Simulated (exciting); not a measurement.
Two BSE runs for the O K edge of LiLuO2, space group R-3m. Run A: exciting, all-electron LAPW+lo, LDA, exchange and screened direct term (singlet BSE), 4×4×4 shifted k points, 24 conduction bands, |G+q| up to 3 bohr⁻¹, full RPA screening with nempty = 46, Lorentzian half width 0.45 eV. Run B has a fault in its input.

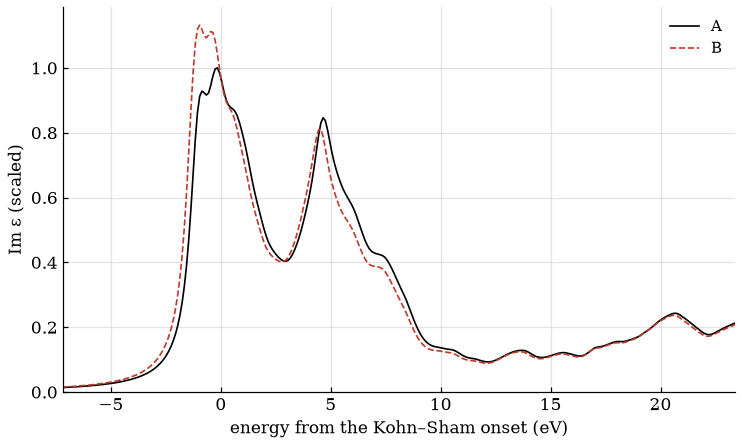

Energy from the Kohn–Sham onset, core level to the lowest empty state found on the meshes used; one zero for both, scaled to A's maximum.

What most likely went wrong in run B?

Far too few empty states in the screening (empty states in the screening from 46 to 8). Against run A the r.m.s. difference is 15 %. The highest maximum lies at -1.0 eV (1.13), against -0.2 eV (1.00). The first bright state moves from -1.09 to -1.25 eV. Too few states underscreen, so the attraction is too strong. Other settings could leave a like mark; this is the change that was made.

Measured cost of this study's runs, whether or not they are used above (exciting, LDA, LAPW, LiLuO2, 4 atoms, k-mesh 4×4×4), all on 4 MPI ranks of Arm Neoverse V1, shared host:

| run | empty bands | runs | wall time |
| --- | --- | --- | --- |
| SCF | – | 2 | 30 to 34 s each |
| core-level BSE | 24 | 1 | 13 min |
| core-level BSE, from stored matrix elements (altered settings) | 24 | 1 | 7 min |

Each time is that of one step. Some steps read the files of earlier runs, which need not all be listed here.

[Hosts, paths, dates, database ids (printed as entryN), source tags and the programs' standing remarks are cut or masked in the printed files.]
